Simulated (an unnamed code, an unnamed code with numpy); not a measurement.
# Band extrema and thermoelectric coefficients of Ge, part 2 of 2

Aim: where do the bands of Ge have their extrema, how heavy are electrons and holes, and what Seebeck coefficient follows?

unnamed code; DFT r2SCAN, scalar-relativistic, plane waves, PAW; PAW set soft_1.

So far, gap on the ground-state mesh (eV): step 2 (a first look on a coarse mesh) 0.443; step 3 (relaxing cell and atoms, k-mesh 10×10×10, smearing width 0.02 eV) 0.365; step 8 (k-mesh 10×10×10, smearing width 0.01 eV, other band count) 0.365.

## (9) Transport from the interpolated bands

The bands are interpolated by star functions and summed on a fine mesh. With rigid bands and one relaxation time τ, the Seebeck coefficient is free of τ and the conductivities scale with it.

This step: DFT r2SCAN, scalar-relativistic, plane waves, PAW; PAW set soft_1 (unnamed code with numpy post-processing).

Numbers from this step:

| Property | Result |
| --- | --- |
| hole density-of-states mass at 300 K | 0.689 m_e, all valleys |
| electron density-of-states mass at 300 K | 0.0967 m_e, all valleys; rough where light |
| gap used | 0.3647 eV |

Rigid bands, constant relaxation time; rows that the mesh does not resolve are left out; x, y and z agree. Transport, by row, the first 40 of 42 rows:

| T (K) | doping (cm^-3, + holes) | mu - E_VBM (eV) | S x (uV/K) | sigma/tau x (1/(Ω m s)) | kappa_e/tau x (W/(m K s)) | S² sigma/tau x (W/(m K² s)) | R_H, B along z (cm³/C) | Lorenz number (1e-8 V²/K²) | conductivity mass (m_e) | minority/majority carriers | mean S with tau ~ 1/DOS (uV/K) |
| --- | --- | --- | --- | --- | --- | --- | --- | --- | --- | --- | --- |
| 300 | -1.00e21 | 0.9081 | -30.9 | 1.52e20 | 1.13e15 | 1.45e11 | -0.00554 | 2.49 | 0.186 | 8.00e-18 | 2.7 |
| 300 | -3.00e20 | 0.7024 | -37 | 5.98e19 | 4.33e14 | 8.17e10 | -0.0183 | 2.41 | 0.141 | 7.60e-14 | -14.1 |
| 300 | 1.00e17 | 0.1283 | 664.7 | 1.01e16 | 9.91e10 | 4.47e9 | 88.9 | 3.26 | 0.279 | 8.10e-4 | 515.1 |
| 300 | 1.00e18 | 0.0682 | 471.9 | 1.01e17 | 7.22e11 | 2.25e10 | 9.01 | 2.38 | 0.279 | 7.90e-6 | 396.1 |
| 300 | 3.00e18 | 0.0384 | 378.7 | 3.06e17 | 2.18e12 | 4.38e10 | 2.99 | 2.38 | 0.277 | 8.30e-7 | 303.1 |
| 300 | 1.00e19 | 0.0028 | 280.3 | 1.04e18 | 7.43e12 | 8.18e10 | 0.875 | 2.38 | 0.271 | 6.30e-8 | 203.4 |
| 300 | 3.00e19 | -0.0368 | 201.1 | 3.25e18 | 2.26e13 | 1.31e11 | 0.268 | 2.31 | 0.26 | 4.50e-9 | 125.9 |
| 300 | 1.00e20 | -0.0965 | 124 | 1.18e19 | 7.07e13 | 1.81e11 | 0.0693 | 2 | 0.239 | 1.40e-10 | 87.4 |
| 300 | 3.00e20 | -0.1929 | 55.6 | 3.61e19 | 2.39e14 | 1.11e11 | 0.0193 | 2.21 | 0.234 | 1.10e-12 | 40.2 |
| 300 | 1.00e21 | -0.412 | 23.5 | 1.01e20 | 7.36e14 | 5.55e10 | 0.00546 | 2.43 | 0.28 | 6.80e-17 | 8.4 |
| 600 | -1.00e21 | 0.8938 | -59.4 | 1.50e20 | 2.21e15 | 5.28e11 | -0.00552 | 2.46 | 0.188 | 1.40e-9 | 8.8 |
| 600 | -3.00e20 | 0.6878 | -81.9 | 5.79e19 | 8.22e14 | 3.88e11 | -0.0185 | 2.37 | 0.146 | 2.60e-7 | -27.7 |
| 600 | -1.00e20 | 0.5494 | -135.6 | 2.16e19 | 2.73e14 | 3.97e11 | -0.0575 | 2.11 | 0.13 | 1.10e-5 | -82.8 |
| 600 | -3.00e19 | 0.4518 | -217.8 | 6.93e18 | 8.36e13 | 3.29e11 | -0.202 | 2.01 | 0.122 | 2.50e-4 | -105.8 |
| 600 | -1.00e19 | 0.384 | -300.5 | 2.40e18 | 3.15e13 | 2.17e11 | -0.633 | 2.18 | 0.118 | 0.0027 | -132.5 |
| 600 | -3.00e18 | 0.3191 | -380.6 | 7.68e17 | 1.82e13 | 1.11e11 | -2.05 | 3.95 | - | 0.031 | -202.8 |
| 600 | -1.00e18 | 0.2708 | -377.3 | 3.34e17 | 2.47e13 | 4.76e10 | -4.29 | 12.3 | - | 0.2 | -263.7 |
| 600 | -1.00e17 | 0.2332 | -213.5 | 2.07e17 | 3.61e13 | 9.42e9 | -4.7 | 29.1 | - | 0.83 | -285.2 |
| 600 | 1.00e17 | 0.2238 | -138.8 | 1.93e17 | 3.83e13 | 3.72e9 | -4.05 | 33 | - | 0.84 | -280.3 |
| 600 | 1.00e18 | 0.1863 | 200.6 | 2.01e17 | 3.69e13 | 8.10e9 | 0.304 | 30.5 | - | 0.2 | -176.2 |
| 600 | 3.00e18 | 0.1386 | 399 | 3.74e17 | 2.26e13 | 5.95e10 | 1.72 | 10.1 | - | 0.032 | 126.4 |
| 600 | 1.00e19 | 0.0755 | 367 | 1.14e18 | 1.84e13 | 1.54e11 | 0.685 | 2.69 | 0.247 | 0.0029 | 273 |
| 600 | 3.00e19 | 0.0123 | 281.6 | 3.44e18 | 3.92e13 | 2.73e11 | 0.228 | 1.9 | 0.246 | 2.80e-4 | 219.9 |
| 600 | 1.00e20 | -0.0708 | 184.5 | 1.17e19 | 1.27e14 | 3.98e11 | 0.0644 | 1.82 | 0.241 | 1.70e-5 | 142.2 |
| 600 | 3.00e20 | -0.1825 | 102.6 | 3.48e19 | 4.16e14 | 3.66e11 | 0.0196 | 1.99 | 0.243 | 6.60e-7 | 73.4 |
| 600 | 1.00e21 | -0.405 | 49.6 | 1.00e20 | 1.41e15 | 2.46e11 | 0.00534 | 2.35 | 0.282 | 2.70e-9 | 21.3 |
| 900 | -1.00e21 | 0.8709 | -88 | 1.45e20 | 3.19e15 | 1.12e12 | -0.00556 | 2.45 | 0.195 | 1.20e-6 | 1.2 |
| 900 | -3.00e20 | 0.66 | -125.1 | 5.47e19 | 1.17e15 | 8.55e11 | -0.0188 | 2.37 | 0.155 | 6.20e-5 | -48.5 |
| 900 | -1.00e20 | 0.5142 | -187.3 | 2.03e19 | 4.07e14 | 7.11e11 | -0.0578 | 2.23 | 0.139 | 0.0012 | -114.4 |
| 900 | -3.00e19 | 0.396 | -266.9 | 6.56e18 | 1.73e14 | 4.67e11 | -0.191 | 2.93 | 0.131 | 0.018 | -174.3 |
| 900 | -1.00e19 | 0.3133 | -291.1 | 2.70e18 | 1.83e14 | 2.29e11 | -0.438 | 7.53 | - | 0.14 | -211.4 |
| 900 | -3.00e18 | 0.2616 | -212.6 | 1.69e18 | 2.48e14 | 7.66e10 | -0.534 | 16.3 | - | 0.51 | -210.1 |
| 900 | -1.00e18 | 0.244 | -154.6 | 1.52e18 | 2.71e14 | 3.63e10 | -0.484 | 19.8 | - | 0.8 | -195.5 |
| 900 | -1.00e17 | 0.2359 | -122.5 | 1.46e18 | 2.79e14 | 2.20e10 | -0.441 | 21.2 | - | 0.98 | -185.2 |
| 900 | 1.00e17 | 0.2341 | -115 | 1.46e18 | 2.81e14 | 1.92e10 | -0.43 | 21.4 | - | 0.98 | -182.6 |
| 900 | 1.00e18 | 0.2261 | -79.7 | 1.42e18 | 2.87e14 | 9.01e9 | -0.372 | 22.5 | - | 0.8 | -170 |
| 900 | 3.00e18 | 0.2086 | 2.2 | 1.39e18 | 2.92e14 | 7020000 | -0.218 | 23.4 | - | 0.51 | -136.4 |
| 900 | 1.00e19 | 0.1577 | 209.1 | 1.68e18 | 2.47e14 | 7.36e10 | 0.168 | 16.3 | - | 0.14 | 8.9 |
| 900 | 3.00e19 | 0.078 | 292 | 3.61e18 | 1.55e14 | 3.08e11 | 0.18 | 4.76 | 0.239 | 0.019 | 189.4 |
| 900 | 1.00e20 | -0.0308 | 223.8 | 1.14e19 | 2.08e14 | 5.73e11 | 0.0608 | 2.02 | 0.247 | 0.0015 | 173.1 |

Mean of the diagonal. The Seebeck coefficient by p-type doping:

| p-type doping (cm^-3) | 300 K (μV/K) | 600 K (μV/K) | 900 K (μV/K) |
| --- | --- | --- | --- |
| 1.0e17 | 665 | -139 | -115 |
| 1.0e18 | 472 | 201 | -79.7 |
| 3.0e18 | 379 | 399 | 2.2 |
| 1.0e19 | 280 | 367 | 209 |
| 3.0e19 | 201 | 282 | 292 |
| 1.0e20 | 124 | 184 | 224 |
| 3.0e20 | 55.6 | 103 | 141 |
| 1.0e21 | 23.5 | 49.6 | 74.1 |

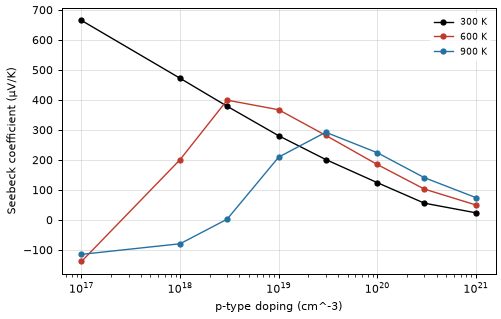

Seebeck coefficient, plotted against p-type doping.

The density of states by energy, zero at the valence-band maximum; read off at these points:

| energy (eV) | density of states (states/eV/cell) |
| --- | --- |
| -1.40 | 0.782 |
| -1.20 | 0.572 |
| -1.00 | 0.471 |
| -0.80 | 0.317 |
| -0.60 | 0.268 |
| -0.40 | 0.207 |
| -0.20 | 0.116 |
| 0.00 | 0.008 |
| 0.20 | 0 |
| 0.40 | 0.001 |
| 0.60 | 0.0860 |
| 0.80 | 0.116 |
| 1.00 | 0.344 |
| 1.20 | 0.592 |
| 1.40 | 0.792 |
| 1.50 | 1.01 |
| 1.56 | 1.10 |
| 1.60 | 1.08 |
| 1.80 | 1.27 |

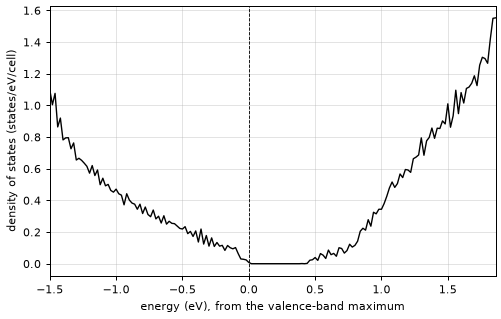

Density of states against energy.

The hot, lightly doped rows show conduction by both carriers. Its onset is set by the gap, which a semilocal level does not get right.

Settings: bands on 18×18×18 points, 1247 star functions (5 a point), sums on 108×108×108; no shift of the gap.

The thermal density-of-states mass of electrons, 0.097 mₑ, differs from 0.017 mₑ from the curvature and the valley count: further valleys within a few kT add their states.

## (10) Outcome

* gap: 0.365 eV, direct
* valence-band maximum: Γ
* conduction-band minimum: Γ
* electron masses (mₑ): 0.0174, 0.0174, 0.0174
* hole masses along [100], from the top branch down (mₑ): 0.212, 0.212, 0.0172
* hole masses along [111], from the top branch down (mₑ): 0.488, 0.488, 0.0158
* Seebeck coefficient at 300 K, p-type 1e19 cm⁻³ (x, y, z): 280, 280, 280 µV/K

In words: Ge has a direct gap of 0.36 eV at this level, from Γ to Γ, with conductivity masses of 0.017 mₑ (from the curvature) for electrons and 0.28 mₑ (thermal average) for holes. The conduction valley is nearly isotropic. It turns non-parabolic quickly (2.7 per eV), so the mass rises with filling. A second conduction valley lies only 0.074 eV higher and fills at high doping or temperature. The valence top is 3-fold degenerate, so holes have several branches whose masses depend on direction. Spin–orbit coupling, left out here, would split a branch off, which lowers the hole density of states and the p-type Seebeck coefficient. At low doping and high temperature, carriers excited across this gap cut the Seebeck coefficient and raise the Lorenz number. In a two-band k·p picture mₑ/m* = 1 + E_P/E_g, which gives a Kane energy of 21 eV: the mass scales with the gap, so a level that opens the gap makes the electrons heavier. Between 1e17 and 1e18 cm⁻³ the Seebeck coefficient of holes falls by 193 µV/K, the (k/e) ln 10 = 198 µV/K a decade of a non-degenerate gas. At 300 K and 1e18 cm⁻³ the holes give a Lorenz number of 2.38e-8 V²/K², against 1.86e-8 for one parabolic band: non-parabolic or further bands raise it, and so does an edge that the interpolation resolves poorly, so the value is rough. Semilocal functionals usually give gaps that are too small, and light masses that are too light along with them. Spin–orbit coupling is left out, which can shift and split bands of the heavier elements. The PAW files were made for PBE, whichever functional acts on the valence electrons.

Calculation against experiment:

| quantity | measured | r2SCAN |
| --- | --- | --- |
| band gap (direct gap) (eV) | 0.807 | 0.36 (-0.44 eV) |

Measured values from arxiv:2109.02782 (2021).

How well it matches: The band gap is off by -0.44 eV: a clear miss. Local and semilocal functionals usually give gaps below the measured ones. An optical gap can lie under the band gap by the exciton's binding. Zero-point and thermal motion shift the measured gap.

Measured cost of this study's runs, whether or not they are used above (unnamed code, r2SCAN, Ge, 2 atoms, cutoff 500 eV), all on 4 threads of Intel Xeon at 2.50GHz (Skylake/Cascade Lake), shared host:

| run | k-mesh | dense mesh | runs | wall time |
| --- | --- | --- | --- | --- |
| SCF | 6×6×6 | – | 1 | 2.1 s |
| cell relaxation | 10×10×10 | – | 2 | 6.3 to 11 s each |
| SCF, dense-mesh levels and bands, from a saved state | 10×10×10 | 18×18×18 | 1 | 8.2 s |
| SCF and states at listed k-points, from a saved state | 10×10×10 | – | 3 | 3 to 7.2 s each |

Each time is that of one step. Some steps read the files of earlier runs, which need not all be listed here.

[Hosts, paths, dates, database ids (printed as entryN), source tags and the programs' standing remarks are cut or masked in the printed files.]
